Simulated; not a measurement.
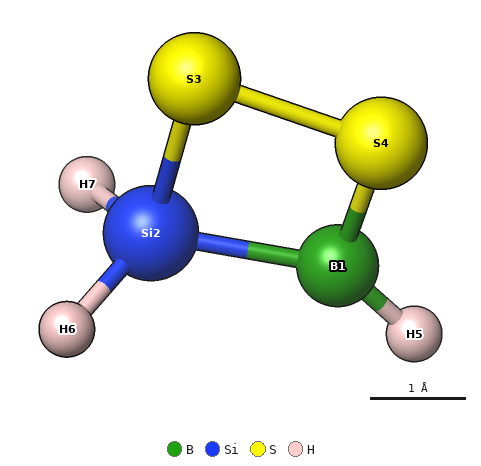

Fig. 1: The starting structure (ball-and-stick view, seen at a tilt; atoms are numbered from 1 in the order of the input). Bond lengths as drawn: B–H 1.19 Å, B–S 1.76 Å, B–Si 2.00 Å, H–Si 1.49 Å, S–S 2.11 Å and S–Si 2.18 Å.

# Molecular dynamics, with input and output: BSiH₃S₂ (part 1 of 2)

System: BSiH₃S₂.
Method: RKS PBE-d3bj/6-31G*.

The geometry comes from this level: PBE0-D4/def2-TZVP. Figures and captions count atoms from 1; the log counts them from 0 in places.

### The input
```yaml
crystal:
  periodic: [false, false, false]
  atoms:
    - {symbol: B, position_ang: [-0.878455, 0.288760, -0.768046]}
    - {symbol: Si, position_ang: [0.692724, 0.309220, 0.461942]}
    - {symbol: S, position_ang: [0.380402, -1.841182, 0.685946]}
    - {symbol: S, position_ang: [-1.201719, -1.437946, -0.647538]}
    - {symbol: H, position_ang: [-1.540629, 1.006605, -1.445733]}
    - {symbol: H, position_ang: [0.570593, 1.007726, 1.769215]}
    - {symbol: H, position_ang: [2.038283, 0.598916, -0.101487]}
basis:
  gaussian: {orbitals: "6-31G*"}
hamiltonian: {xc: {name: PBE}, dispersion: d3bj}
md: {timestep: 1 fs, n_steps: 50, ensemble: nve, temperature: 1500, initial_velocities: maxwell_boltzmann, seed: 418}
```

Hardware: 2 threads of Arm Neoverse V1, 23 GiB of memory available, shared host.

Launch command:
```bash
dft run in.yaml --threads 2 --pin off --events-out ev --progress --plain --max-ram 4352MiB
```

### Output
```
Functional definition: PBE
  name "PBE"
  cite "Perdew, Burke & Ernzerhof, Phys. Rev. Lett. 77, 3865 (1996) doi:10.1103/PhysRevLett.77.3865"
  parent pbe
  parameter kappa = 0.804
  parameter beta = 0.06672455060314922
  exchange = pbe_x(kappa = kappa, mu = beta*pi^2/3)
  correlation = pbe_c(beta = beta)
899 factors; their error is unknown
mean field evaluation 1: about -30255.7007 eV, gradient 2.6e1 eV
mean field evaluation 2: about -30252.2284 eV, gradient 4.0e1 eV
mean field evaluation 4: about -30257.9453 eV, gradient 2.8e0 eV
mean field evaluation 8: about -30257.9732 eV, gradient 7.7e-2 eV
mean field evaluation 16: about -30257.8962 eV, gradient 1.7e-5 eV
mean field -30257.89617084 eV, -1111.9571747396 hartree, gradient 1.7e-5 eV, S^2 0.000000; 0 other end points of the search recorded, 0 dependent functions left out
the calculation of the forces begins
reference -30257.89620464 eV, -1111.9571759819 hartree; 27, 27 occupied and 51, 51 virtual orbitals, 899 factors
md step     0: t =     0.00 fs  T =  1500.0 K  F+E_penalty+E_count = -30258.11279491 eV  E_kin = 0.969450 eV  conserved = -30257.14334492 eV  (26 SCF iters)
these checks for a lower state are left out or cut short: starts, cluster_reference, orbital_swaps, neighbouring_geometries, increment
899 factors; their error is unknown
mean field -30257.88936961 eV, -1111.9569247991 hartree, gradient 2.3e-5 eV, S^2 0.000000; 0 other end points of the search recorded, 0 dependent functions left out
the calculation of the forces begins
reference -30257.88940336 eV, -1111.9569260393 hartree; 27, 27 occupied and 51, 51 virtual orbitals, 899 factors
md step     1: t =     1.00 fs  T =  1489.7 K  F+E_penalty+E_count = -30258.10603264 eV  E_kin = 0.962801 eV  conserved = -30257.14323178 eV  (29 SCF iters, 3 dispersion substeps)
[... from here on the SCF iterations and repeated set-up lines of each step are left out, up to the last step ...]
md step     2: t =     2.00 fs  T =  1436.0 K  F+E_penalty+E_count = -30258.07089859 eV  E_kin = 0.928069 eV  conserved = -30257.14282921 eV  (30 SCF iters, 3 dispersion substeps)
md step     3: t =     3.00 fs  T =  1348.5 K  F+E_penalty+E_count = -30258.01385910 eV  E_kin = 0.871551 eV  conserved = -30257.14230854 eV  (30 SCF iters, 3 dispersion substeps)
md step     4: t =     4.00 fs  T =  1240.6 K  F+E_penalty+E_count = -30257.94361308 eV  E_kin = 0.801822 eV  conserved = -30257.14179116 eV  (29 SCF iters, 3 dispersion substeps)
md step     5: t =     5.00 fs  T =  1125.5 K  F+E_penalty+E_count = -30257.86881441 eV  E_kin = 0.727418 eV  conserved = -30257.14139594 eV  (29 SCF iters, 3 dispersion substeps)
md step     6: t =     6.00 fs  T =  1013.1 K  F+E_penalty+E_count = -30257.79598744 eV  E_kin = 0.654756 eV  conserved = -30257.14123142 eV  (29 SCF iters, 3 dispersion substeps)
md step     7: t =     7.00 fs  T =   907.5 K  F+E_penalty+E_count = -30257.72783746 eV  E_kin = 0.586515 eV  conserved = -30257.14132206 eV  (29 SCF iters, 3 dispersion substeps)
md step     8: t =     8.00 fs  T =   806.9 K  F+E_penalty+E_count = -30257.66304768 eV  E_kin = 0.521523 eV  conserved = -30257.14152512 eV  (30 SCF iters, 3 dispersion substeps)
md step     9: t =     9.00 fs  T =   707.5 K  F+E_penalty+E_count = -30257.59876332 eV  E_kin = 0.457241 eV  conserved = -30257.14152233 eV  (30 SCF iters, 3 dispersion substeps)
md step    10: t =    10.00 fs  T =   610.4 K  F+E_penalty+E_count = -30257.53554655 eV  E_kin = 0.394516 eV  conserved = -30257.14103025 eV  (30 SCF iters, 3 dispersion substeps)
md step    11: t =    11.00 fs  T =   527.9 K  F+E_penalty+E_count = -30257.48134274 eV  E_kin = 0.341151 eV  conserved = -30257.14019181 eV  (29 SCF iters, 3 dispersion substeps)
md step    12: t =    12.00 fs  T =   478.4 K  F+E_penalty+E_count = -30257.44887207 eV  E_kin = 0.309192 eV  conserved = -30257.13967960 eV  (30 SCF iters, 3 dispersion substeps)
md step    13: t =    13.00 fs  T =   472.8 K  F+E_penalty+E_count = -30257.44562888 eV  E_kin = 0.305566 eV  conserved = -30257.14006250 eV  (29 SCF iters, 3 dispersion substeps)
md step    14: t =    14.00 fs  T =   502.4 K  F+E_penalty+E_count = -30257.46579331 eV  E_kin = 0.324712 eV  conserved = -30257.14108128 eV  (29 SCF iters, 3 dispersion substeps)
md step    15: t =    15.00 fs  T =   544.7 K  F+E_penalty+E_count = -30257.49399547 eV  E_kin = 0.352070 eV  conserved = -30257.14192497 eV  (30 SCF iters, 3 dispersion substeps)
md step    16: t =    16.00 fs  T =   580.2 K  F+E_penalty+E_count = -30257.51708655 eV  E_kin = 0.374969 eV  conserved = -30257.14211776 eV  (30 SCF iters, 3 dispersion substeps)
md step    17: t =    17.00 fs  T =   602.9 K  F+E_penalty+E_count = -30257.53147596 eV  E_kin = 0.389656 eV  conserved = -30257.14181990 eV  (27 SCF iters, 3 dispersion substeps)
md step    18: t =    18.00 fs  T =   618.5 K  F+E_penalty+E_count = -30257.54119644 eV  E_kin = 0.399746 eV  conserved = -30257.14145020 eV  (30 SCF iters, 3 dispersion substeps)
md step    19: t =    19.00 fs  T =   635.0 K  F+E_penalty+E_count = -30257.55170480 eV  E_kin = 0.410416 eV  conserved = -30257.14128882 eV  (30 SCF iters, 3 dispersion substeps)
md step    20: t =    20.00 fs  T =   656.1 K  F+E_penalty+E_count = -30257.56539219 eV  E_kin = 0.424011 eV  conserved = -30257.14138077 eV  (30 SCF iters, 3 dispersion substeps)
md step    21: t =    21.00 fs  T =   679.2 K  F+E_penalty+E_count = -30257.58061380 eV  E_kin = 0.438983 eV  conserved = -30257.14163069 eV  (30 SCF iters, 3 dispersion substeps)
md step    22: t =    22.00 fs  T =   698.0 K  F+E_penalty+E_count = -30257.59305574 eV  E_kin = 0.451142 eV  conserved = -30257.14191354 eV  (30 SCF iters, 3 dispersion substeps)
md step    23: t =    23.00 fs  T =   705.0 K  F+E_penalty+E_count = -30257.59776445 eV  E_kin = 0.455624 eV  conserved = -30257.14213997 eV  (29 SCF iters, 3 dispersion substeps)
md step    24: t =    24.00 fs  T =   694.0 K  F+E_penalty+E_count = -30257.59077402 eV  E_kin = 0.448522 eV  conserved = -30257.14225204 eV  (29 SCF iters, 3 dispersion substeps)
md step    25: t =    25.00 fs  T =   662.5 K  F+E_penalty+E_count = -30257.57032876 eV  E_kin = 0.428177 eV  conserved = -30257.14215171 eV  (30 SCF iters, 3 dispersion substeps)
md step    26: t =    26.00 fs  T =   613.9 K  F+E_penalty+E_count = -30257.53848498 eV  E_kin = 0.396750 eV  conserved = -30257.14173460 eV  (30 SCF iters, 3 dispersion substeps)
md step    27: t =    27.00 fs  T =   558.8 K  F+E_penalty+E_count = -30257.50227597 eV  E_kin = 0.361130 eV  conserved = -30257.14114617 eV  (30 SCF iters, 3 dispersion substeps)
md step    28: t =    28.00 fs  T =   510.9 K  F+E_penalty+E_count = -30257.47103060 eV  E_kin = 0.330191 eV  conserved = -30257.14083981 eV  (30 SCF iters, 3 dispersion substeps)
md step    29: t =    29.00 fs  T =   477.5 K  F+E_penalty+E_count = -30257.44968365 eV  E_kin = 0.308618 eV  conserved = -30257.14106552 eV  (30 SCF iters, 3 dispersion substeps)
md step    30: t =    30.00 fs  T =   454.5 K  F+E_penalty+E_count = -30257.43525944 eV  E_kin = 0.293760 eV  conserved = -30257.14149895 eV  (30 SCF iters, 3 dispersion substeps)
md step    31: t =    31.00 fs  T =   432.8 K  F+E_penalty+E_count = -30257.42138876 eV  E_kin = 0.279711 eV  conserved = -30257.14167768 eV  (30 SCF iters, 3 dispersion substeps)
md step    32: t =    32.00 fs  T =   407.7 K  F+E_penalty+E_count = -30257.40500272 eV  E_kin = 0.263479 eV  conserved = -30257.14152334 eV  (30 SCF iters, 3 dispersion substeps)
md step    33: t =    33.00 fs  T =   381.7 K  F+E_penalty+E_count = -30257.38790376 eV  E_kin = 0.246662 eV  conserved = -30257.14124127 eV  (30 SCF iters, 3 dispersion substeps)
md step    34: t =    34.00 fs  T =   360.8 K  F+E_penalty+E_count = -30257.37414342 eV  E_kin = 0.233177 eV  conserved = -30257.14096635 eV  (30 SCF iters, 3 dispersion substeps)
md step    35: t =    35.00 fs  T =   351.7 K  F+E_penalty+E_count = -30257.36800680 eV  E_kin = 0.227318 eV  conserved = -30257.14068838 eV  (30 SCF iters, 3 dispersion substeps)
md step    36: t =    36.00 fs  T =   361.2 K  F+E_penalty+E_count = -30257.37386809 eV  E_kin = 0.233434 eV  conserved = -30257.14043437 eV  (28 SCF iters, 3 dispersion substeps)
md step    37: t =    37.00 fs  T =   394.7 K  F+E_penalty+E_count = -30257.39550801 eV  E_kin = 0.255126 eV  conserved = -30257.14038226 eV  (30 SCF iters, 3 dispersion substeps)
md step    38: t =    38.00 fs  T =   452.9 K  F+E_penalty+E_count = -30257.43343872 eV  E_kin = 0.292740 eV  conserved = -30257.14069872 eV  (30 SCF iters, 3 dispersion substeps)
md step    39: t =    39.00 fs  T =   528.2 K  F+E_penalty+E_count = -30257.48263100 eV  E_kin = 0.341355 eV  conserved = -30257.14127623 eV  (30 SCF iters, 3 dispersion substeps)
md step    40: t =    40.00 fs  T =   607.5 K  F+E_penalty+E_count = -30257.53432545 eV  E_kin = 0.392600 eV  conserved = -30257.14172552 eV  (29 SCF iters, 3 dispersion substeps)
md step    41: t =    41.00 fs  T =   681.1 K  F+E_penalty+E_count = -30257.58190610 eV  E_kin = 0.440218 eV  conserved = -30257.14168769 eV  (28 SCF iters, 3 dispersion substeps)
md step    42: t =    42.00 fs  T =   750.3 K  F+E_penalty+E_count = -30257.62613338 eV  E_kin = 0.484930 eV  conserved = -30257.14120301 eV  (29 SCF iters, 3 dispersion substeps)
md step    43: t =    43.00 fs  T =   825.6 K  F+E_penalty+E_count = -30257.67434675 eV  E_kin = 0.533578 eV  conserved = -30257.14076888 eV  (29 SCF iters, 3 dispersion substeps)
md step    44: t =    44.00 fs  T =   916.3 K  F+E_penalty+E_count = -30257.73306529 eV  E_kin = 0.592176 eV  conserved = -30257.14088942 eV  (29 SCF iters, 3 dispersion substeps)
md step    45: t =    45.00 fs  T =  1019.8 K  F+E_penalty+E_count = -30257.80062491 eV  E_kin = 0.659091 eV  conserved = -30257.14153361 eV  (29 SCF iters, 3 dispersion substeps)
md step    46: t =    46.00 fs  T =  1122.1 K  F+E_penalty+E_count = -30257.86743296 eV  E_kin = 0.725213 eV  conserved = -30257.14222032 eV  (29 SCF iters, 3 dispersion substeps)
md step    47: t =    47.00 fs  T =  1207.3 K  F+E_penalty+E_count = -30257.92282455 eV  E_kin = 0.780268 eV  conserved = -30257.14255672 eV  (29 SCF iters, 3 dispersion substeps)
md step    48: t =    48.00 fs  T =  1266.6 K  F+E_penalty+E_count = -30257.96107664 eV  E_kin = 0.818579 eV  conserved = -30257.14249733 eV  (29 SCF iters, 3 dispersion substeps)
md step    49: t =    49.00 fs  T =  1300.1 K  F+E_penalty+E_count = -30257.98249601 eV  E_kin = 0.840268 eV  conserved = -30257.14222833 eV  (30 SCF iters, 3 dispersion substeps)
these checks for a lower state are left out or cut short: starts, cluster_reference, orbital_swaps, neighbouring_geometries, increment
899 factors; their error is unknown
mean field -30257.77603621 eV, -1111.9527598736 hartree, gradient 2.0e-5 eV, S^2 0.000000; 0 other end points of the search recorded, 0 dependent functions left out
the calculation of the forces begins
reference -30257.77607031 eV, -1111.9527611265 hartree; 27, 27 occupied and 51, 51 virtual orbitals, 899 factors
899 factors; their error is unknown
mean field evaluation 416: about -30257.7760 eV, gradient 2.5e-3 eV
mean field -30257.77603621 eV, -1111.9527598736 hartree, gradient 2.0e-5 eV, S^2 0.000000; 1 other end points of the search recorded, 0 dependent functions left out
the calculation of the forces begins
reference -30257.77607031 eV, -1111.9527611265 hartree; 27, 27 occupied and 51, 51 virtual orbitals, 899 factors
md step    50: t =    50.00 fs  T =  1313.4 K  F+E_penalty+E_count = -30257.99083300 eV  E_kin = 0.848839 eV  conserved = -30257.14199422 eV  (27 SCF iters, 3 dispersion substeps)
```

Run time: the run behind this (7 atoms in its input) took 68 s (wall time) on 2 threads of Arm Neoverse V1. The machine was shared with other jobs. The program was a development build.
